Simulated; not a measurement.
# Sc2Si2O7 (Thortveitite): elastic constants, part 2 of 4

The task, for Sc2Si2O7 (Thortveitite): relax the cell, tighten the relaxation for response calculations and compute the elastic constants.

DFT PBEsol, scalar-relativistic, plane waves, PAW.

**3. Rough relaxation on the coarse mesh**

Input file input.yaml:

```yaml
crystal:
  lattice:
    - [3.28, -4.29, 0.0]
    - [3.28, 4.29, 0.0]
    - [-1.0767443201, 0.0, 4.6160829357]
  atoms:
    - { symbol: Sc, position: [0.7, 0.3, 0.5] }
    - { symbol: Sc, position: [0.3, 0.7, 0.5] }
    - { symbol: Si, position: [0.222, 0.222, 0.936] }
    - { symbol: Si, position: [0.778, 0.778, 0.064] }
    - { symbol: O, position: [0.0, 0.0, 0.0] }
    - { symbol: O, position: [0.403, 0.403, 0.233] }
    - { symbol: O, position: [0.597, 0.597, 0.767] }
    - { symbol: O, position: [0.1, 0.4, 0.731] }
    - { symbol: O, position: [0.6, 0.9, 0.269] }
    - { symbol: O, position: [0.9, 0.6, 0.269] }
    - { symbol: O, position: [0.4, 0.1, 0.731] }
basis:
  ecutwfc: 420
kpoints:
  mp_grid: { grid: [4, 4, 4] }
hamiltonian:
  xc: pbesol
scf:
  occupations: { method: gaussian, width: 0.1 }
output:
  forces: true
  stress: true
  eigenvalues: true
relax:
  adjacent_minimum: "off"
  f_tol: 0.05
  max_steps: 80
  cell: { stress_tol: 0.5 }
```

Command:

```bash
$ dft run input.yaml --threads 4 --pin off --max-ram 10240MiB --backend cpu --events-out ev --progress --plain --runs-dir out
```

Output:

```text
Warning: RAYON_NUM_THREADS=4 ignored (pool sized by the plan → 4); use --threads N
Engine: dft, aarch64-unknown-linux-gnu
Pseudopotentials: kind: paw
Pseudopotential: Sc, paw, valence charge 11, recommended cutoff 420 eV (normal), Sc.paw
Pseudopotential: Si, paw, valence charge 4, recommended cutoff 420 eV (normal), Si.paw
Pseudopotential: O, paw, valence charge 6, recommended cutoff 420 eV (normal), O.paw
Functional definition: PBEsol
  exchange = pbesol_x
  correlation = pbesol_c
Crystal: 11 atoms, lattice volume = 129.908 Å³
Basis set: ecut = 420 eV, 2505 PW (Γ), exchange–correlation on 80×80×64 points (8 copies of the dense FFT grid, shifted against one another)
Bands: 47, of which v1, the nominal top of the filled ones, is band 36 counted from 1 (35 counted from 0)
Symmetry: 4 space group operations
Space group: C2/m (ITA 12), of the structure as read, at distance tolerance 5.1e-5 Å
k-points: 24 of 64
Non-local potential: Sc, projectors of the file, l = 0: 3, l = 1: 2, l = 2: 3, l = 3: 1
Non-local potential: Si, projectors of the file, l = 0: 2, l = 1: 2, l = 2: 2
Non-local potential: O, projectors of the file, l = 0: 2, l = 1: 2, l = 2: 1
PAW form: soft (Blöchl's): semilocal exchange-correlation on the pseudo side does not see the compensation charge
PAW frozen core: Sc, regenerated for the run's functional, and the local potential with it (the file was generated under x = pbe(κ = 0.804, μ = 0.2195149727645171), c = pbe(β = 0.06672455060314922))
PAW frozen core: Si, regenerated for the run's functional, and the local potential with it (the file was generated under x = pbe(κ = 0.804, μ = 0.2195149727645171), c = pbe(β = 0.06672455060314922))
PAW frozen core: O, regenerated for the run's functional, and the local potential with it (the file was generated under x = pbe(κ = 0.804, μ = 0.2195149727645171), c = pbe(β = 0.06672455060314922))
PAW one-centre angular grid: Sc, 590 points (default); XC on 64 Gauss nodes
PAW one-centre angular grid: Si, 110 points (default); XC on 64 Gauss nodes
PAW one-centre angular grid: O, 110 points (default); XC on 64 Gauss nodes
Initial density: superposition of atomic densities (neutral atoms: chi_scale 0, normalization atom), corrected by the library's trained network
Initial wavefunctions: pseudopotential atomic-orbital guess
Functional: x = pbesol(κ = 0.804, μ = 0.12345679012345678), c = pbesol(β = 0.046)
SCF iter   1: F=—  HF=-9408.424885 eV  |F-HF|=—  |Δ(HF+E_count)|=         —  Δρ=1.43e-2  dr2=2.17e-1  ethr=1.77e-3  ⟨swp⟩=6.5  Hψ=4828  notcnv=0
preconditioner: auto → Resta (q_TF=auto, 2.473 Å⁻¹)  ε∞=4.0  [insulator: Δε(μ)=3.932 eV  Ē_g=15.423 eV  σ=0.100 eV  W_gap=1.00  n_scr=32 (ndim 8)  ℏωp=26.9 eV  f_vac=0.051  D(μ)=0.00/eV (n_scr^D=0)  ε∞_Penn≈4.0]
SCF iter   2: F=—  HF=-9408.370536 eV  |F-HF|=—  |Δ(HF+E_count)|=   5.43e-2  Δρ=3.56e-3  dr2=1.28e-2  ethr=3.02e-4  ⟨swp⟩=2.0  Hψ=1969  notcnv=0  defer=119
SCF iter   3: F=—  HF=-9408.368155 eV  |F-HF|=—  |Δ(HF+E_count)|=   2.38e-3  Δρ=1.32e-3  dr2=1.85e-3  ethr=1.78e-5  ⟨swp⟩=2.1  Hψ=1577  notcnv=0  defer=119
SCF iter   4: F=—  HF=-9408.368205 eV  |F-HF|=—  |Δ(HF+E_count)|=   4.92e-5  Δρ=4.72e-4  dr2=2.72e-4  ethr=2.56e-6  ⟨swp⟩=2.3  Hψ=1723  notcnv=0  defer=119
SCF iter   5: F=—  HF=-9408.368247 eV  |F-HF|=—  |Δ(HF+E_count)|=   4.26e-5  Δρ=1.68e-4  dr2=3.55e-5  ethr=3.78e-7  ⟨swp⟩=2.0  Hψ=1669  notcnv=0  defer=119
SCF iter   6: F=—  HF=-9408.368356 eV  |F-HF|=—  |Δ(HF+E_count)|=   1.09e-4  Δρ=5.30e-5  dr2=3.03e-6  ethr=4.93e-8  ⟨swp⟩=2.0  Hψ=1512  notcnv=0  defer=119
SCF iter   7: F=—  HF=-9408.368359 eV  |F-HF|=—  |Δ(HF+E_count)|=   2.06e-6  Δρ=2.98e-5  dr2=9.73e-7  ethr=4.21e-9  ⟨swp⟩=2.0  Hψ=1674  notcnv=0  defer=119
SCF iter   8: F=-9408.368359 eV  HF=-9408.368359 eV  |F-HF|=3.13e-8  |Δ(HF+E_count)|=   4.37e-7  Δρ=4.94e-6  dr2=4.19e-8  ethr=1.39e-10  ⟨swp⟩=8.4  Hψ=5089  notcnv=0
SCF 1 converged in 8 iterations: F = -9408.368359 eV  dr2 = 4.19e-8
relax step   1: F+E_penalty+E_count = -9408.36835900 eV  Δ(F+E_penalty+E_count) = +0.000e0 eV  max|allowed force component| = 3.965e0 eV/Å  Δτ_max = 0.0000 Å  P = -2.520 GPa  Ω = 129.908 Å³  (8 SCF iters, dr2 threshold 1.00e-7 eV, accepted)
Crystal: 11 atoms, lattice volume = 125.928 Å³
Basis set: ecut = 420 eV, 2455 PW (Γ), exchange–correlation on 80×80×64 points (8 copies of the dense FFT grid, shifted against one another)
Initial density: handed on by an earlier stage of this run
Initial wavefunctions: those handed on with the density
iter 1 solved again at ethr=4.34e-4 eV; its pass at ethr=3.10e-3 eV (dr2=3.13e-1 eV) is discarded
SCF iter   1: F=—  HF=-9409.082405 eV  |F-HF|=—  |Δ(HF+E_count)|=         —  Δρ=2.22e-2  dr2=3.12e-1  ethr=4.34e-4  ⟨swp⟩=1.0  Hψ=6210  notcnv=0
preconditioner: auto → Resta (q_TF=auto, 2.486 Å⁻¹)  ε∞=4.0  [insulator: Δε(μ)=3.878 eV  Ē_g=15.804 eV  σ=0.100 eV  W_gap=1.00  n_scr=32 (ndim 8)  ℏωp=27.3 eV  f_vac=0.031  D(μ)=0.00/eV (n_scr^D=0)  ε∞_Penn≈4.0]
SCF iter   2: F=—  HF=-9409.030958 eV  |F-HF|=—  |Δ(HF+E_count)|=   5.14e-2  Δρ=1.16e-2  dr2=7.98e-2  ethr=4.33e-4  ⟨swp⟩=2.0  Hψ=1389  notcnv=0
SCF iter   3: F=—  HF=-9409.022245 eV  |F-HF|=—  |Δ(HF+E_count)|=   8.71e-3  Δρ=2.86e-3  dr2=8.53e-3  ethr=1.11e-4  ⟨swp⟩=2.1  Hψ=1526  notcnv=0
SCF iter   4: F=—  HF=-9409.021067 eV  |F-HF|=—  |Δ(HF+E_count)|=   1.18e-3  Δρ=1.00e-3  dr2=1.00e-3  ethr=1.18e-5  ⟨swp⟩=2.0  Hψ=1748  notcnv=0
SCF iter   5: F=—  HF=-9409.021101 eV  |F-HF|=—  |Δ(HF+E_count)|=   3.37e-5  Δρ=2.83e-4  dr2=1.08e-4  ethr=1.39e-6  ⟨swp⟩=2.0  Hψ=1654  notcnv=0
SCF iter   6: F=—  HF=-9409.021178 eV  |F-HF|=—  |Δ(HF+E_count)|=   7.72e-5  Δρ=1.73e-4  dr2=2.92e-5  ethr=1.50e-7  ⟨swp⟩=2.0  Hψ=1763  notcnv=0
SCF iter   7: F=—  HF=-9409.021179 eV  |F-HF|=—  |Δ(HF+E_count)|=   1.07e-6  Δρ=3.76e-5  dr2=1.88e-6  ethr=4.05e-8  ⟨swp⟩=2.0  Hψ=1753  notcnv=0
SCF iter   8: F=-9409.021181 eV  HF=-9409.021181 eV  |F-HF|=3.81e-8  |Δ(HF+E_count)|=   2.35e-6  Δρ=1.36e-5  dr2=2.30e-7  ethr=1.53e-9  ⟨swp⟩=7.2  Hψ=4406  notcnv=0
SCF 2 converged in 8 iterations: F = -9409.021181 eV  dr2 = 2.30e-7
relax step   2: F+E_penalty+E_count = -9409.02118133 eV  Δ(F+E_penalty+E_count) = -6.528e-1 eV  max|allowed force component| = 2.049e0 eV/Å  Δτ_max = 0.1705 Å  P = +1.259 GPa  Ω = 125.928 Å³  energy of the carried Pulay correction = +1.689e-2 eV  (8 SCF iters, dr2 threshold 1.10e-6 eV, accepted)
Crystal: 11 atoms, lattice volume = 125.140 Å³
Basis set: ecut = 420 eV, 2433 PW (Γ), exchange–correlation on 80×80×64 points (8 copies of the dense FFT grid, shifted against one another)
iter 1 solved again at ethr=1.32e-4 eV; its pass at ethr=3.10e-3 eV (dr2=9.48e-2 eV) is discarded
SCF iter   1: F=—  HF=-9409.432130 eV  |F-HF|=—  |Δ(HF+E_count)|=         —  Δρ=1.16e-2  dr2=9.50e-2  ethr=1.32e-4  ⟨swp⟩=1.0  Hψ=6086  notcnv=0
preconditioner: auto → Resta (q_TF=auto, 2.488 Å⁻¹)  ε∞=3.9  [insulator: Δε(μ)=4.453 eV  Ē_g=16.015 eV  σ=0.100 eV  W_gap=1.00  n_scr=28 (ndim 8)  ℏωp=27.4 eV  f_vac=0.048  D(μ)=0.00/eV (n_scr^D=0)  ε∞_Penn≈3.9]
SCF iter   2: F=—  HF=-9409.418899 eV  |F-HF|=—  |Δ(HF+E_count)|=   1.32e-2  Δρ=6.00e-3  dr2=2.89e-2  ethr=1.32e-4  ⟨swp⟩=2.1  Hψ=1766  notcnv=0
SCF iter   3: F=—  HF=-9409.416252 eV  |F-HF|=—  |Δ(HF+E_count)|=   2.65e-3  Δρ=2.70e-3  dr2=6.97e-3  ethr=4.01e-5  ⟨swp⟩=2.0  Hψ=1631  notcnv=0
SCF iter   4: F=—  HF=-9409.414970 eV  |F-HF|=—  |Δ(HF+E_count)|=   1.28e-3  Δρ=5.54e-4  dr2=4.78e-4  ethr=9.68e-6  ⟨swp⟩=2.0  Hψ=1800  notcnv=0
SCF iter   5: F=—  HF=-9409.414974 eV  |F-HF|=—  |Δ(HF+E_count)|=   4.65e-6  Δρ=2.59e-4  dr2=7.56e-5  ethr=6.64e-7  ⟨swp⟩=2.0  Hψ=1629  notcnv=0
SCF iter   6: F=—  HF=-9409.414987 eV  |F-HF|=—  |Δ(HF+E_count)|=   1.25e-5  Δρ=1.04e-4  dr2=1.16e-5  ethr=1.05e-7  ⟨swp⟩=2.0  Hψ=1750  notcnv=0
SCF iter   7: F=-9409.414991 eV  HF=-9409.414990 eV  |F-HF|=8.82e-7  |Δ(HF+E_count)|=   3.31e-6  Δρ=2.35e-5  dr2=7.24e-7  ethr=1.53e-9  ⟨swp⟩=5.1  Hψ=4952  notcnv=0
SCF 3 converged in 7 iterations: F = -9409.414991 eV  dr2 = 7.24e-7
relax step   3: F+E_penalty+E_count = -9409.41499112 eV  Δ(F+E_penalty+E_count) = -3.938e-1 eV  max|allowed force component| = 5.024e-1 eV/Å  Δτ_max = 0.0924 Å  P = +1.093 GPa  Ω = 125.140 Å³  energy of the carried Pulay correction = +2.030e-2 eV  (7 SCF iters, dr2 threshold 1.10e-6 eV, accepted)
[... 11 lines left out ...]
relax step   4: F+E_penalty+E_count = -9409.43322289 eV  Δ(F+E_penalty+E_count) = -1.823e-2 eV  max|allowed force component| = 2.251e-1 eV/Å  Δτ_max = 0.0187 Å  P = +0.417 GPa  Ω = 125.883 Å³  energy of the carried Pulay correction = +1.708e-2 eV  (6 SCF iters, dr2 threshold 1.10e-6 eV, accepted)
[... 9 lines left out ...]
relax step   5: F+E_penalty+E_count = -9409.43402810 eV  Δ(F+E_penalty+E_count) = -8.052e-4 eV  max|allowed force component| = 9.524e-2 eV/Å  Δτ_max = 0.0093 Å  P = -0.236 GPa  Ω = 126.287 Å³  energy of the carried Pulay correction = +1.534e-2 eV  (5 SCF iters, dr2 threshold 1.10e-6 eV, accepted)
[... 9 lines left out ...]
relax step   6: F+E_penalty+E_count = -9409.43558338 eV  Δ(F+E_penalty+E_count) = -1.555e-3 eV  max|allowed force component| = 1.208e-2 eV/Å  Δτ_max = 0.0042 Å  P = -0.002 GPa  Ω = 126.144 Å³  energy of the carried Pulay correction = +1.596e-2 eV  (5 SCF iters, dr2 threshold 5.67e-7 eV, accepted)
Basis set: ecut = 420 eV, 2445 PW (Γ), exchange–correlation on 72×72×64 points (8 copies of the dense FFT grid, shifted against one another)
Initial wavefunctions: pseudopotential atomic-orbital guess (no wavefunctions were taken with the density)
iter 1 solved again at ethr=4.82e-7 eV; its pass at ethr=3.10e-3 eV (dr2=3.47e-4 eV) is discarded
SCF iter   1: F=—  HF=-9409.422338 eV  |F-HF|=—  |Δ(HF+E_count)|=         —  Δρ=2.48e-4  dr2=1.15e-5  ethr=4.82e-7  ⟨swp⟩=3.2  Hψ=7425  notcnv=0
preconditioner: auto → Resta (q_TF=auto, 2.485 Å⁻¹)  ε∞=3.9  [insulator: Δε(μ)=4.422 eV  Ē_g=15.951 eV  σ=0.100 eV  W_gap=1.00  n_scr=32 (ndim 8)  ℏωp=27.3 eV  f_vac=0.043  D(μ)=0.00/eV (n_scr^D=0)  ε∞_Penn≈3.9]
SCF iter   2: F=—  HF=-9409.422186 eV  |F-HF|=—  |Δ(HF+E_count)|=   1.53e-4  Δρ=1.17e-4  dr2=3.21e-6  ethr=1.59e-8  ⟨swp⟩=2.0  Hψ=1788  notcnv=0
SCF iter   3: F=—  HF=-9409.422190 eV  |F-HF|=—  |Δ(HF+E_count)|=   4.35e-6  Δρ=4.56e-5  dr2=3.65e-7  ethr=4.46e-9  ⟨swp⟩=3.0  Hψ=1827  notcnv=0
SCF iter   4: F=—  HF=-9409.422190 eV  |F-HF|=—  |Δ(HF+E_count)|=   5.77e-7  Δρ=3.91e-6  dr2=1.43e-8  ethr=5.07e-10  ⟨swp⟩=2.0  Hψ=1770  notcnv=0
SCF iter   5: F=-9409.422190 eV  HF=-9409.422190 eV  |F-HF|=7.02e-10  |Δ(HF+E_count)|=   2.01e-9  Δρ=1.50e-6  dr2=3.38e-9  ethr=1.53e-11  ⟨swp⟩=5.8  Hψ=4029  notcnv=0
SCF 7 converged in 5 iterations: F = -9409.422190 eV  dr2 = 3.38e-9
relax step   7: F+E_penalty+E_count = -9409.42219049 eV  Δ(F+E_penalty+E_count) = +1.339e-2 eV  max|allowed force component| = 1.200e-2 eV/Å  Δτ_max = 0.0000 Å  P = -0.207 GPa  Ω = 126.144 Å³  stress off target by 2.39e-1 GPa  SCF on the basis re-selected at this cell (its energy is not comparable with the rows above)  (5 SCF iters)
basis re-selected at this cell: Δ(F+E_penalty+E_count) = +1.339e-2 eV, ΔP = -0.205 GPa vs the last step (what re-selecting the basis moved, of the pressure what is left beyond the Pulay correction that the steps carried, after the strain that the cell walked since its last selection, with what the two solves' SCF thresholds leave and, on support functions, any second-order correction that the steps lacked; it is no measure of the basis error at this ecutwfc). The dense FFT grid was sized anew with the basis: this SCF ran on 36×36×32 points, the steps before it on 40×40×32, so part of this shift can come from that change (see relax.cell in the input reference). This SCF's stress stands 2.39e-1 GPa from its target on what of the cell is left free (relax.cell.stress_tol is 5.00e-1 GPa) and its largest allowed force component is 1.20e-2 eV/Å (relax.f_tol is 5.00e-2 eV/Å): within both
SCF converged after 5 iterations
Free energy (F): -9409.422190 eV
Harris-Foulkes:  -9409.422190 eV  (|F-HF|=7.02e-10)
Internal energy: -9409.422190 eV  (E = F + TS)
E sigma→0 (E₀):  -9409.422190 eV
Fermi energy:    8.331705 eV
--- Per-component energies (eV) ---
  E_band       = -410.596668
  E_kinetic    = 1855.156437
  E_local      = -4511.177401  (includes V_loc(G=0)·N_el)
  E_nonlocal   = 544.378356
  E_hartree    = 1601.755761
  E_xc         = -834.258440
  E_vxc        = -1016.186425  (∫ρ·V_xc dr)
  E_paw        = -3929.286823  (= ΣΔE_a)
  E_vpaw       = -486.295286  (= ΣTr[D̂ρ^β])
  E_aug_tail   = 0.017718  (compensation charges beyond the density's cutoff)
  E_ewald      = -4136.575985
  E_core_change = 0.568187  (= ΣΔE_core)
  E_smearing   = -0.000000  (= −TS)
  E_closure    = 0.000000  (closes the sum)
  Σ components = -9409.422190   (vs F -9409.422190, Δ=0.00e0)
--- Forces (eV/Å), atoms counted from 1 ---
  atom   1  Sc    -0.00000000     0.00160866    -0.00000000
  atom   2  Sc     0.00000000    -0.00160866     0.00000000
  atom   3  Si     0.01199815     0.00000000     0.00247555
  atom   4  Si    -0.01199815    -0.00000000    -0.00247555
  atom   5  O      0.00000000     0.00000000    -0.00000000
  atom   6  O     -0.00493576    -0.00000000     0.00183948
  atom   7  O      0.00493576     0.00000000    -0.00183948
  atom   8  O     -0.00611060     0.00050033    -0.00215195
  atom   9  O      0.00611060     0.00050033     0.00215195
  atom  10  O      0.00611060    -0.00050033     0.00215195
  atom  11  O     -0.00611060    -0.00050033    -0.00215195
  max |Σ_I F_I| component: 8.67e-19 eV/Å
--- Stress (GPa, compression-positive) ---
       -0.198197      -0.000000       0.016562
       -0.000000      -0.238756      -0.000000
        0.016557      -0.000000      -0.184186
  P = ⅓ Tr σ = -0.2070 GPa (-2.070 kbar)
--- Band table (eV; the first three rows and the last of 24) ---
  k-point 0: bands = ["-41.0003", "-40.9670", "-19.9378", "-19.9036", "-19.8562", "-19.7328", "-19.7225", "-19.6267", "-12.6648", "-11.1862", "-11.0526", "-10.3471", "-10.3322", "-10.3211", "-10.2575", "-1.2951", "0.1178", "1.4099", "1.4994", "2.1343", "2.1610", "2.5940", "2.6490", "2.8761", "3.5502", "3.6899", "3.7195", "4.3504", "4.8882", "4.9296", "4.9941", "5.0766", "5.1921", "5.5356", "5.6142", "6.1206", "11.0263", "11.1537", "11.4381", "11.5416", "11.6457", "11.8005", "12.1689", "12.9676", "12.9728", "13.1268", "13.5547"]
  k-point 1: bands = ["-41.0002", "-40.9669", "-19.9373", "-19.9023", "-19.8639", "-19.7343", "-19.7221", "-19.6265", "-12.5347", "-11.2211", "-10.9592", "-10.5686", "-10.3566", "-10.3403", "-10.2465", "-1.4892", "0.6448", "1.2137", "1.7129", "1.8247", "2.4352", "2.7342", "2.8648", "2.9568", "3.5570", "3.5668", "3.9054", "4.0898", "4.4385", "4.6766", "4.8819", "5.0980", "5.1325", "5.5827", "5.8301", "6.0321", "11.2320", "11.2545", "11.3941", "11.4367", "11.6732", "11.7009", "12.7983", "12.9981", "13.1721", "13.3370", "13.7192"]
  k-point 2: bands = ["-41.0001", "-40.9669", "-19.9367", "-19.9011", "-19.8715", "-19.7357", "-19.7217", "-19.6263", "-12.3736", "-11.2911", "-10.8042", "-10.7489", "-10.4780", "-10.3559", "-10.2390", "-1.6484", "1.1246", "1.5694", "1.6285", "1.8127", "2.0841", "3.0260", "3.1635", "3.2969", "3.3346", "3.5070", "3.8284", "3.9816", "3.9902", "4.0894", "4.8878", "5.1675", "5.3700", "5.3841", "6.0166", "6.0274", "11.2405", "11.2824", "11.4188", "11.5243", "11.5353", "11.7078", "13.0211", "13.3727", "13.4428", "13.8571", "14.2160"]
  k-point 23: bands = ["-40.9848", "-40.9823", "-19.9540", "-19.9280", "-19.8004", "-19.7986", "-19.7095", "-19.6074", "-12.3848", "-11.3332", "-10.8972", "-10.5695", "-10.4763", "-10.3042", "-10.2749", "-1.3389", "0.5087", "0.8680", "1.4841", "1.9680", "2.0707", "2.5336", "2.7812", "3.3027", "3.6347", "3.9032", "4.1120", "4.2112", "4.4227", "4.9346", "4.9495", "5.1498", "5.4340", "5.6303", "5.7455", "5.9349", "10.8799", "11.0907", "11.5589", "11.6634", "11.7901", "11.8709", "12.6721", "12.7379", "12.9655", "13.5442", "15.9494"]
--- Relaxed structure (6 steps of the walk, 6 accepted, 1 SCFs on fresh bases) ---
  F+E_penalty+E_count = -9409.42219049 eV   max|allowed force component| = 1.200e-2 eV/Å   (the final SCF, on the basis selected at the relaxed cell)
  cell:  # Å, volume = 126.1438 Å³
    - [3.240813652438865, -4.247792923393745, 0.011081730520703484]
    - [3.240813652438865, 4.247792923393745, 0.011081730520703484]
    - [-1.0482846053693409, 0.0, 4.578030498796399]
  atoms:
    - { symbol: Sc, position: [0.6903552743141363, 0.30964472568586365, 0.5] }
    - { symbol: Sc, position: [0.30964472568586365, 0.6903552743141363, 0.5] }
    - { symbol: Si, position: [0.22593956856646807, 0.22593956856646807, 0.9071100889791913] }
    - { symbol: Si, position: [0.774060431433532, 0.774060431433532, 0.09288991102080878] }
    - { symbol: O, position: [-5.623798870128318e-19, -2.6829665311127523e-19, -4.056930669292813e-20] }
    - { symbol: O, position: [0.3969094417308546, 0.3969094417308546, 0.221286113491016] }
    - { symbol: O, position: [0.6030905582691455, 0.6030905582691455, 0.778713886508984] }
    - { symbol: O, position: [0.07763905768733118, 0.39510284585187505, 0.7117438926353851] }
    - { symbol: O, position: [0.6048971541481252, 0.9223609423126691, 0.2882561073646148] }
    - { symbol: O, position: [0.9223609423126691, 0.6048971541481252, 0.2882561073646148] }
    - { symbol: O, position: [0.39510284585187505, 0.07763905768733118, 0.7117438926353851] }
```

Run time: 25 s. Hardware: 4 threads of Arm Neoverse V1, shared host; peak memory 0.47 GiB.

Step by step:

```
step  energy from step 1 (eV/cell)  largest force component (eV/Å)  pressure (GPa)  volume (Å³)
   1                        0.0000                          3.9647           -2.52       129.91
   2                       -0.6528                          2.0494            1.26       125.93
   3                       -1.0466                          0.5024            1.09       125.14
   4                       -1.0649                          0.2251            0.42       125.88
   5                       -1.0657                          0.0952           -0.24       126.29
   6                       -1.0672                          0.0121            0.00       126.14
   7                       -1.0538                          0.0120           -0.21       126.14
```

Step 1 is the start. Step 7 repeats the geometry before it on a plane-wave basis chosen anew for that cell, so its energy need not be comparable with the rows above.

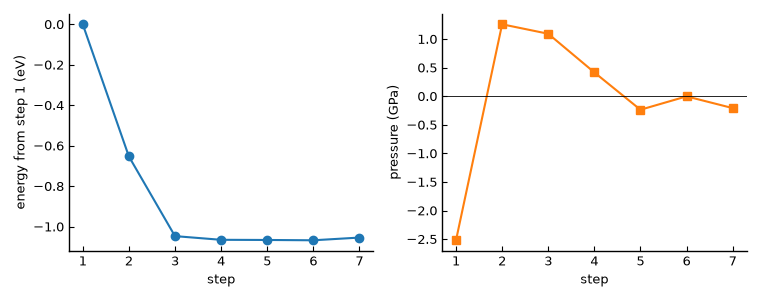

Energy and pressure along the relaxation.

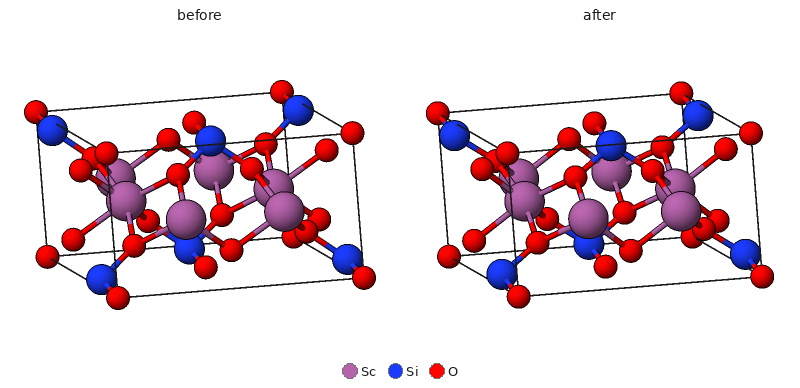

The structure before (left) and after (right) the relaxation, drawn at the same scale.

Lengths and angles in the start's conventional setting:

|  | before | after | change |
| --- | --- | --- | --- |
| a (Å) | 6.560 | 6.482 | -1.2 % |
| b (Å) | 8.580 | 8.496 | -1.0 % |
| c (Å) | 4.740 | 4.697 | -0.9 % |
| β (°) | 103.13 | 102.70 | -0.4 % |
| volume (Å³/atom) | 11.81 | 11.47 | -2.9 % |
| shortest distance (Å) | 1.554 | 1.617 | +4.1 % |
| space group (0.01 Å) | C2/m | C2/m | same |

The run keeps the 4 symmetry operations of the start, so it could not have lowered the symmetry.

[end of part 2 of 4]
